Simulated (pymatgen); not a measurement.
# InS: X-ray and neutron lines compared

InS in the monoclinic space group P2₁/c, with a = 3.855 Å, b = 10.767 Å, c = 5.416 Å and β = 134.5°. The two patterns below are simulations from the same structure, for Cu Kα radiation (1.5418 Å) and neutrons of 1.594 Å (without magnetic scattering). The axis d doesn’t depend on the wavelength, so lines of the same planes stand at the same place.

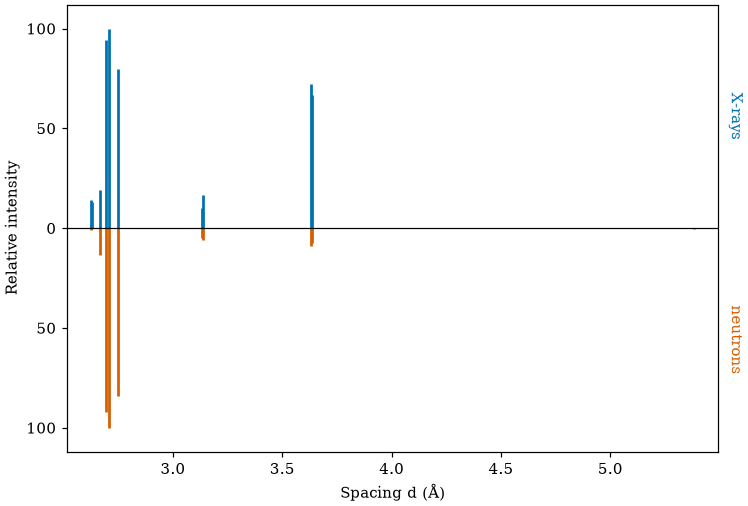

(102̄), at d = 2.708 Å, is the strongest line with both in the range shown. (111̄) goes from 72 % with X-rays to 9 % with neutrons. X-rays scatter from electrons, so In with 49 of them outweighs S with 16, and the atoms' scattering falls off towards small d. Neutrons scatter from nuclei, without such a fall-off, and with scattering lengths that have nothing to do with the number of electrons: 4.1 fm for In and 2.8 fm for S. Both patterns are scaled to their strongest line in the range shown; lines under about 0.5 % are missing.

What the underlying runs cost (pymatgen, InS), all on 1 thread of Arm Neoverse N1, shared host:

| run | wall time |
| --- | --- |
| X-ray powder pattern | 2.9 s |
| neutron powder pattern | 2.9 s |
